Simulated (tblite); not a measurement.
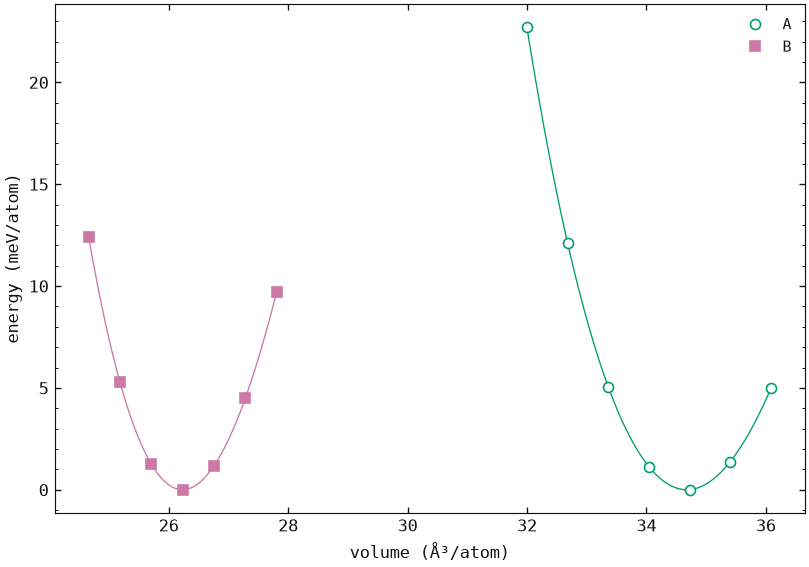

The figure compares two calculations of the energy against volume, each curve from its own zero. The first is for MgI₂, space group P-3m1 (No. 164).

The cell holds 3 atoms.

How it was computed, with tblite 0.8.0: tight-binding or semiempirical theory, no spin polarisation; energies at scaled volumes of the given cell, shape and fractions fixed, counted from the fit's minimum, third-order Birch-Murnaghan fit. Level: GFN1-xTB.

- k mesh: 1×1×1
- occupations: Fermi–Dirac
- smearing width: 0.05 eV
- potentials: the method's own minimal valence basis
- program settings: supercell 4,4,2

In the second, I is replaced by Br on all its sites, which gives MgBr₂ in the same structure.

### Which of A and B is the second calculation, and what did the change do?

B. The equilibrium volume falls from 34.67 to 26.23 Å³/atom (−24 %) and the bulk modulus rises from 30.1 to 37.1 GPa (+23 %).

For both, limits of the calculation: gamma point supercell; shape and atomic fractions are frozen while scaling, which makes layered, chain and framework solids too stiff.

V0 and the bulk modulus come from third-order Birch–Murnaghan fits.

Run times: 16 timed runs behind this took 7.3 to 62 s of wall time each (median 8.4 s), on one thread of Arm Neoverse N1. The hosts were shared, so the times are rough.
